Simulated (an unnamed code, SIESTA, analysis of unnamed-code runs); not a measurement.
# H_Br in LiBr (Fm-3m): how far do the levels depend on the basis, the k-points and the program? (SIESTA and the unnamed code), part 2 of 4

We place the charge-transition levels of H_Br in LiBr (Fm-3m) with atom-centred orbitals, then repeat the energies at other levels of method to see what holds. Model: a cell of 54 host atoms with 1 Br taken out and 1 H put in.

SIESTA and the unnamed code ; SIESTA numerical-orbital DFT, PBEsol, DZP basis, PseudoDojo 0.4.1 potentials converted to PSML; charged supercells in a uniform background, point-charge correction with alignment at far sites.

So far. Step 4 (Band edges): The gap at this level is 5.54 eV.

### 5. Relaxing each charge state

Level of this step: SIESTA numerical-orbital DFT, PBEsol, DZP basis, PseudoDojo 0.4.1 potentials converted to PSML; relaxation of all atoms of a defect supercell at fixed charge in a uniform background (SIESTA).

Each state starts from the atoms near the defect displaced at random, so that no symmetry of the ideal site is imposed. An odd electron count needs spin polarisation, and the total moment is held fixed to keep the state apart from its neighbours in spin. Charge +1 is shown in full.

Input file defect.fdf:

```
SystemName                      Li27HBr26
SystemLabel                     defect
NumberOfSpecies                 3
NumberOfAtoms                   54
%block ChemicalSpeciesLabel
  1    3 Li
  2   35 Br
  3    1 H
%endblock ChemicalSpeciesLabel
LatticeConstant                 1.0 Ang
%block LatticeVectors
     0.001944000     8.040639000     8.040639000
     8.040639000     0.001944000     8.040639000
     8.040639000     8.040639000     0.001944000
%endblock LatticeVectors
AtomicCoordinatesFormat         Fractional
%block AtomicCoordinatesAndAtomicSpecies
     0.000000000     0.000000000     0.000000000  1
     0.166666667     0.166666667     0.166666667  2
     0.000000000     0.000000000     0.333333333  1
     0.166666667     0.166666667     0.500000000  2
     0.000000000     0.000000000     0.666666667  1
     0.166666667     0.166666667     0.833333333  2
     0.000000000     0.333333333     0.000000000  1
     0.166666667     0.500000000     0.166666667  2
     0.000000000     0.333333333     0.333333333  1
     0.167438439     0.498424711     0.504601366  2
     0.000000000     0.333333333     0.666666667  1
     0.165812988     0.505206635     0.831983503  2
     0.000000000     0.666666667     0.000000000  1
     0.166666667     0.833333333     0.166666667  2
     0.000000000     0.666666667     0.333333333  1
     0.167156539     0.831031136     0.504874533  2
     0.000000000     0.666666667     0.666666667  1
     0.166666667     0.833333333     0.833333333  2
     0.333333333     0.000000000     0.000000000  1
     0.500000000     0.166666667     0.166666667  2
     0.333333333     0.000000000     0.333333333  1
     0.502204913     0.170520612     0.496417402  2
     0.333333333     0.000000000     0.666666667  1
     0.501945464     0.163158922     0.830846292  2
     0.333333333     0.333333333     0.000000000  1
     0.503737094     0.495103935     0.167048879  2
     0.333333333     0.333333333     0.333333333  1
     0.496808155     0.499360462     0.505136643  3
     0.330859984     0.336333708     0.662981231  1
     0.502830703     0.501743665     0.833974063  2
     0.333333333     0.666666667     0.000000000  1
     0.499981744     0.829533754     0.165665275  2
     0.336724773     0.663072713     0.330766159  1
     0.504189567     0.834822256     0.495979083  2
     0.331112540     0.668154415     0.663080007  1
     0.500000000     0.833333333     0.833333333  2
     0.666666667     0.000000000     0.000000000  1
     0.833333333     0.166666667     0.166666667  2
     0.666666667     0.000000000     0.333333333  1
     0.833298516     0.163818484     0.497808786  2
     0.666666667     0.000000000     0.666666667  1
     0.833333333     0.166666667     0.833333333  2
     0.666666667     0.333333333     0.000000000  1
     0.830142838     0.497667930     0.171405267  2
     0.670036409     0.328678692     0.332420737  1
     0.831930508     0.505255855     0.497159292  2
     0.663101714     0.338159761     0.665064261  1
     0.833333333     0.500000000     0.833333333  2
     0.666666667     0.666666667     0.000000000  1
     0.833333333     0.833333333     0.166666667  2
     0.670213045     0.663682275     0.335970913  1
     0.833333333     0.833333333     0.500000000  2
     0.666666667     0.666666667     0.666666667  1
     0.833333333     0.833333333     0.833333333  2
%endblock AtomicCoordinatesAndAtomicSpecies
%block kgrid.MonkhorstPack
    1   0   0  0.25
    0   1   0  0.25
    0   0   1  0.25
%endblock kgrid.MonkhorstPack
XC.Functional                   GGA
XC.Authors                      PBEsol
PAO.BasisSize                   DZP
PAO.EnergyShift                 0.02 Ry
Mesh.Cutoff                     300 Ry
%block PAO.PolarizationScheme
  Li non-perturbative
%endblock PAO.PolarizationScheme
NetCharge                       1.0
Spin                            polarized
%block DM.InitSpin
    28   0.200
    29   0.200
    35   0.200
    47   0.200
    51   0.200
%endblock DM.InitSpin
Spin.Fix                        true
Spin.Total                      1.0
OccupationFunction              FD
ElectronicTemperature           0.01 eV
MaxSCFIterations                150
SCF.MustConverge                true
SCF.Mixer.Method                Pulay
SCF.Mixer.Weight                0.1
SCF.Mixer.History               10
SCF.DM.Tolerance                3.0e-4
SCF.H.Tolerance                 3.0e-3 eV
WriteForces                     true
Charge.Mulliken                 end
SaveRho                         true
SaveElectrostaticPotential      true
Charge.Hirshfeld                end
Charge.Voronoi                  end
MD.TypeOfRun                    Broyden
MD.Steps                        90
MD.MaxForceTol                  0.03 eV/Ang
MD.MaxDispl                     0.15 Ang
WriteCoorStep                   true
AtomCoorFormatOut               Fractional
```

The run is started by

```
$ OMP_NUM_THREADS=1 mpirun -n 2 siesta defect.fdf > defect.out
```

Log:

```text
Version         : 5.4.2

                           ***********************
                           *  WELCOME TO SIESTA  *
                           ***********************

[...]
reinit: Reading from file defect.fdf

reinit: -----------------------------------------------------------------------
reinit: System Name: Li27HBr26
reinit: -----------------------------------------------------------------------
reinit: System Label: defect
reinit: -----------------------------------------------------------------------

[...]
initatom: Reading input for the pseudopotentials and atomic orbitals ----------
Species number:   1 Atomic number:    3 Label: Li
Species number:   2 Atomic number:   35 Label: Br
Species number:   3 Atomic number:    1 Label: H

[... pseudopotential checks and orbital generation ...]

prinput: Basis input

PAO.BasisType split

%block ChemicalSpeciesLabel
    1    3 Li                      # Species index, atomic number, species label
    2   35 Br                      # Species index, atomic number, species label
    3    1 H                       # Species index, atomic number, species label
%endblock ChemicalSpeciesLabel

%block PAO.Basis                 # Define Basis set
# WARNING: This information might be incomplete!
Li                    3                    # Species label, number of l-shells
 n=1   0   1                         # n, l, Nzeta
   2.258
   1.000
 n=2   0   2                         # n, l, Nzeta
   8.082      6.285
   1.000      1.000
 n=2   1   1                         # n, l, Nzeta
   8.082
   1.000
Br                    2                    # Species label, number of l-shells
 n=4   0   2                         # n, l, Nzeta
   3.992      2.893
   1.000      1.000
 n=4   1   2 P   1                   # n, l, Nzeta, Polarization, NzetaPol
   4.937      3.619
   1.000      1.000
H                     1                    # Species label, number of l-shells
 n=1   0   2 P   1                   # n, l, Nzeta, Polarization, NzetaPol
   4.705      3.303
   1.000      1.000
%endblock PAO.Basis

prinput: ----------------------------------------------------------------------

coor:   Atomic-coordinates input format  =     Fractional

[...]
siesta: System type = bulk

initatomlists: Number of atoms, orbitals, and projectors:     54   505   689

[... echo of the settings ...]

siesta: k-grid: Number of k-points = 1
siesta: k-points from Monkhorst-Pack grid
siesta: k-cutoff (effective) =     5.684 Ang
siesta: k-point supercell and displacements
siesta: k-grid:     1     0     0      0.250
siesta: k-grid:     0     1     0      0.250
siesta: k-grid:     0     0     1      0.250

diag: Algorithm                                     = D&C
diag: Absolute tolerance                            =  0.100E-15
diag: Orthogonalization factor                      =  0.100E-05

superc: Internal auxiliary supercell:     3 x     3 x     3  =      27
superc: Number of atoms, orbitals, and projectors:   1458  13635  18603

                     ====================================
                        Begin Broyden opt. move =      0
                     ====================================

[...]
superc: Internal auxiliary supercell:     3 x     3 x     3  =      27
superc: Number of atoms, orbitals, and projectors:   1458  13635  18603

outcell: Unit cell vectors (Ang):
        0.001944    8.040639    8.040639
        8.040639    0.001944    8.040639
        8.040639    8.040639    0.001944

outcell: Cell vector modules (Ang)   :   11.371181   11.371181   11.371181
outcell: Cell angles (23,13,12) (deg):     59.9840     59.9840     59.9840
outcell: Cell volume (Ang**3)        :   1039.3077
[...]
Initializing Density Matrix...

[...]
DM filled with atomic data (user-defined):
Note: For starting DM, Qtot, Tr[D*S] =        263.00000000        264.00000000

InitMesh: MESH = 100 x 100 x 100 = 1000000
InitMesh: Mesh cutoff (required, used) =   300.000   320.536 Ry
[...]
iscf     Eharris(eV)        E_KS(eV)     FreeEng(eV)     dDmax     Ef_up Ef_dn(eV) dHmax(eV)
   scf:    1   -16488.941859   -16439.108087   -16439.121899  0.349582 -5.894163 -6.191773  6.038218
[...]
scf:    2   -16420.287371   -16436.464862   -16436.464862  0.293758 -3.090072 -6.682569 16.507832
[...]
scf:    3   -16446.749334   -16442.949134   -16442.949134  0.175626 -5.672153 -6.269053  9.064899
[...]
scf:    4   -16439.960883   -16441.601860   -16441.601860  0.087686 -3.661860 -6.064112 12.756929
[...]
scf:    5   -16445.267625   -16443.631098   -16443.631098  0.136885 -6.613731 -6.601535  6.974987
[...]
scf:    6   -16443.975040   -16443.806632   -16443.806632  0.016939 -6.574746 -6.562869  6.090546
[...]
scf:    7   -16437.631800   -16442.747120   -16442.760851  0.284987 -6.472253 -6.769100  8.906789
[...]
scf:    8   -16442.256648   -16442.505872   -16442.519568  0.010723 -6.447676 -6.746378  9.856392
[...]
scf:    9   -16442.084756   -16442.297529   -16442.311207  0.008040 -6.428060 -6.728056 10.654541
[...]
scf:   10   -16443.190930   -16442.758847   -16442.772621  0.024686 -6.474660 -6.769555  9.092987
     spin moment: {S} , |S| = {        0.0        0.0    1.00000 }     1.00000
[... 63 further cycles ...]
[...]
scf:    4   -16444.798903   -16444.798825   -16444.798825  0.000251 -6.104450 -6.101469  0.042649
[...]
scf:    5   -16444.798866   -16444.798845   -16444.798845  0.000144 -6.104859 -6.101858  0.020466
[...]
scf:    6   -16444.798855   -16444.798850   -16444.798850  0.000091 -6.105151 -6.102137  0.012344
[...]
scf:    7   -16444.798858   -16444.798854   -16444.798854  0.000136 -6.104967 -6.101939  0.005163
[...]
scf:    8   -16444.798855   -16444.798855   -16444.798855  0.000076 -6.105010 -6.101979  0.001174
     spin moment: {S} , |S| = {        0.0        0.0    1.00000 }     1.00000

SCF Convergence by DM+H criterion
[...]
SCF cycle converged after 8 iterations

[...]
siesta: E_KS(eV) =           -16444.7989

siesta: Atomic forces (eV/Ang):
     1    0.003353    0.001642   -0.001126
     2    0.000125   -0.001766   -0.001881
     3    0.001069   -0.000510   -0.000263
     4   -0.002252   -0.000332    0.000303
     5   -0.003022   -0.002213    0.001910
     6   -0.000161    0.001437   -0.000294
     7   -0.000251   -0.001296    0.001001
     8   -0.002200   -0.001301    0.000700
     9   -0.003381    0.000905    0.003971
    10   -0.001204   -0.000121   -0.000236
[...]
50    0.001076    0.000875    0.001121
    51    0.000504   -0.001425   -0.000186
    52    0.000448   -0.000265    0.000329
    53   -0.002588    0.000000   -0.001264
    54   -0.002601   -0.000403    0.001860
   Tot   -0.005188   -0.000547    0.003533
   Max    0.008847
   Res    0.002694    sqrt( Sum f_i^2 / 3N )
   Max    0.008847    constrained

Stress tensor Voigt[x,y,z,yz,xz,xy] (kbar):       -5.89       -5.79       -5.82        3.03        3.04        3.04
[...]
outcoor: Relaxed atomic coordinates (fractional):
    0.00035764   -0.00014025   -0.00052539   1       1  Li
    0.16694206    0.16633863    0.16624603   2       2  Br
    0.00064083   -0.00033644    0.33271706   1       3  Li
    0.16671136    0.16640319    0.50040593   2       4  Br
    0.00012938   -0.00023540    0.66694658   1       5  Li
    0.16439855    0.16429223    0.83531465   2       6  Br
    0.00034909    0.33290847   -0.00006076   1       7  Li
    0.16665136    0.50042153    0.16647238   2       8  Br
    0.00183167    0.33252852    0.33285716   1       9  Li
    0.17236225    0.49994139    0.49985320   2      10  Br
    0.00003858    0.33287935    0.66703701   1      11  Li
    0.17194295    0.50022702    0.82813988   2      12  Br
    0.00008246    0.66697376   -0.00003517   1      13  Li
    0.16479395    0.83517459    0.16401992   2      14  Br
    0.00013602    0.66713107    0.33278234   1      15  Li
    0.17241276    0.82783645    0.49965760   2      16  Br
   -0.00150070    0.66732310    0.66720860   1      17  Li
    0.16458933    0.83589584    0.83545519   2      18  Br
    0.33311241   -0.00007103   -0.00011632   1      19  Li
    0.50072743    0.16632842    0.16602454   2      20  Br
[...]
0.49638095    0.49932814    0.50579510   3      28  H
[...]
0.67945297    0.32035337    0.32104065   1      45  Li
    0.82812852    0.50003759    0.49993234   2      46  Br
    0.67857258    0.32172691    0.67805644   1      47  Li
    0.83375845    0.49940866    0.83334403   2      48  Br
    0.66743270    0.66668291   -0.00149529   1      49  Li
    0.83605175    0.83568105    0.16402635   2      50  Br
    0.67903480    0.67851472    0.32125098   1      51  Li
    0.83377297    0.83345927    0.49927600   2      52  Br
    0.66748623    0.66747419    0.66709660   1      53  Li
    0.83350787    0.83337372    0.83354628   2      54  Br

[...]
siesta: Final energy (eV):
siesta:  Band Struct. =   -5062.418617
siesta:       Kinetic =    6983.004709
siesta:       Hartree =    2385.571820
[...]
siesta:         Exch. =   -4480.724134
siesta:         Corr. =    -400.159741
[...]
siesta:   Exch.-corr. =   -4880.883875
siesta:  Ion-electron =  -12622.430723
siesta:       Ion-ion =   -8310.060785
[...]
siesta:         Total =  -16444.798855
siesta:      Fermi_up =      -6.105010
siesta:      Fermi_dn =      -6.101979

siesta: Stress tensor (static) (eV/Ang**3):
siesta:    -0.003674    0.001895    0.001896
siesta:     0.001895   -0.003616    0.001893
siesta:     0.001896    0.001893   -0.003633

siesta: Cell volume =       1039.307734 Ang**3

siesta: Pressure (static):
siesta:                Solid            Molecule  Units
siesta:           0.00003966          0.00004012  Ry/Bohr**3
siesta:           0.00364119          0.00368370  eV/Ang**3
siesta:           5.83382980          5.90194346  kBar

[...]
mulliken: Qtot =      132.000

[...]
mulliken: Qtot =      131.000

Mulliken Atomic Populations:
Atom #   charge [q] valence [e]      Sz [e]  Species
     1    -0.559489    3.559489    0.000241  Li
     2     0.547422    6.452578    0.000019  Br
     3    -0.481733    3.481733    0.002296  Li
     4     0.547640    6.452360    0.000675  Br
     5    -0.481964    3.481964    0.002258  Li
     6     0.541861    6.458139    0.000213  Br
     7    -0.481333    3.481333    0.002296  Li
     8     0.547629    6.452371    0.000674  Br
     9    -0.523836    3.523836   -0.000845  Li
    10     0.538826    6.461174    0.011987  Br
    11    -0.479655    3.479655    0.001478  Li
    12     0.543443    6.456557    0.007060  Br
    13    -0.481836    3.481836    0.002294  Li
    14     0.541906    6.458094    0.000186  Br
    15    -0.479511    3.479511    0.001508  Li
    16     0.542663    6.457337    0.006291  Br
    17    -0.522118    3.522118   -0.000847  Li
    18     0.541868    6.458132    0.000212  Br
    19    -0.481327    3.481327    0.002320  Li
    20     0.547567    6.452433    0.000671  Br
[...]
28     0.198028    0.801972    0.801520  H
[...]
45    -0.458798    3.458798    0.011540  Li
    46     0.538290    6.461710    0.011313  Br
    47    -0.469230    3.469230    0.012440  Li
    48     0.547568    6.452432    0.000701  Br
    49    -0.524076    3.524076   -0.000840  Li
    50     0.541825    6.458175    0.000172  Br
    51    -0.460954    3.460954    0.011895  Li
    52     0.547574    6.452426    0.000686  Br
    53    -0.525206    3.525206   -0.000755  Li
    54     0.547436    6.452564    0.000019  Br
 Total     1.000000                1.000000

[...]
Job completed
```

Hardware: 2 MPI ranks of Arm Neoverse N1, shared host.

The steps and moves of this run count from the displaced start.

The steps of the relaxation:

```tsv
step	energy less that of the first step (eV)	largest force (eV/Å)
0	0.0000	0.3571
1	-0.0335	0.3340
2	-0.2808	0.3490
3	-0.3148	0.3122
4	-0.4181	0.1100
5	-0.3831	0.2084
6	-0.4296	0.0696
7	-0.4263	0.0908
8	-0.4345	0.0099
```

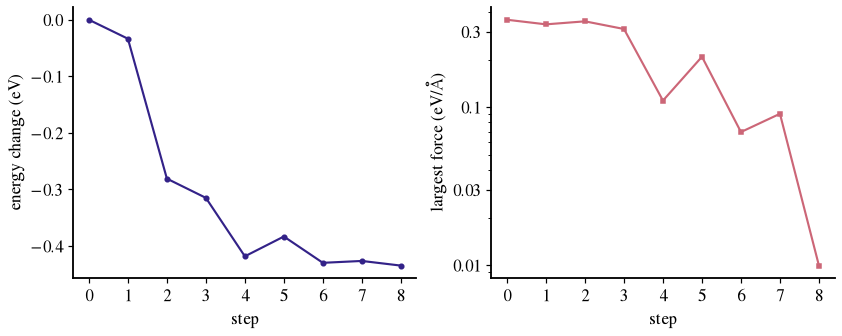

Energy and largest force along the relaxation.

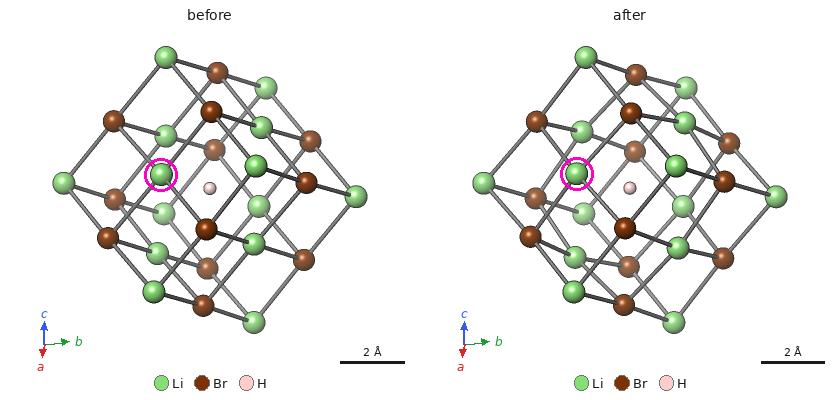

Before and after: the atoms that start within 5 Å of the centre. Li47, which moves most, is ringed if it is among them.

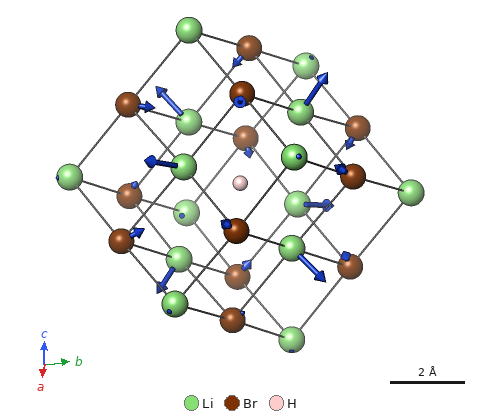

Displacements in the relaxation near the centre, exaggerated; the longest in the cell stands for 0.23 Å.

The atoms that moved most (Å):

```tsv
atom	dx	dy	dz	length
Li47	-0.028	0.229	-0.008	0.231
Li35	0.209	0.045	0.012	0.214
Li29	0.006	0.046	-0.195	0.201
Li33	0.040	-0.196	0.000	0.200
Li51	0.001	-0.047	0.190	0.196
Li45	-0.158	-0.016	0.009	0.159
Br30	-0.065	-0.075	-0.033	0.104
Br34	-0.024	-0.002	-0.084	0.087
```

Neighbours of H28 at the end:

```tsv
atom	distance (Å)
Li35	2.831
Li29	2.836
Li47	2.850
Li33	2.887
Li51	2.909
Li45	2.924
Br12	3.676
Br30	3.684
Br24	3.689
Br16	3.709
Br10	3.715
Br34	3.728
Br22	3.734
Br46	3.743
```

Energies on the run's own zero. States near gap, by row:

```tsv
spin	k	band	energy (eV)	filled by count
up	0	128	-6.96	1
up	0	129	-6.95	1
up	0	130	-6.95	1
up	0	131	-6.842	1
up	0	132	-6.841	1
up	0	133	-1.146	0
up	0	134	-0.8876	0
up	0	135	-0.7934	0
up	0	136	-0.5854	0
down	0	127	-6.958	1
down	0	128	-6.948	1
down	0	129	-6.947	1
down	0	130	-6.84	1
down	0	131	-6.839	1
down	0	132	-5.512	0
down	0	133	-0.9596	0
down	0	134	-0.8521	0
down	0	135	-0.7009	0
```

The states that were run, at one point at (¼, ¼, ¼), on 2 MPI ranks of Arm Neoverse N1, shared host:

```tsv
charge	moment (μB)	outcome	structures computed	largest displacement of a host atom from its site (Å)	lowest empty less highest filled level (eV)
0	0	converged	7	0.18	5.37
+1	1	converged	9	0.20	1.33
−1	1	converged	18	0.34	0.33
```

Against the host's sites the lattice moves most at charge −1 (0.34 Å); the smallest move among the states is 0.18 Å.

[end of part 2 of 4]

[Logs are printed without paths, hosts, clocks, repeated set-up lines and the standing remarks that a program may print on its own settings, such as how far it seeks lower states.]

[Hosts, paths, dates, database ids (printed as entryN), source tags and the programs' standing remarks are cut or masked in the printed files.]

[For some hosts the program warned that the k-mesh of the response run may be too coarse for force constants and the static dielectric constant; such warnings are not shown here.]

[Charge tables in the logs are Mulliken or Hirshfeld populations, whose sizes and signs can differ; where basis functions stand at a vacancy, SIESTA counts their charge against the missing atom's valence.]

[In relaxation paths of CP2K, step 0 can be the structure after the first move, since the trajectory file begins there, and the last row can be the final structure solved once more.]
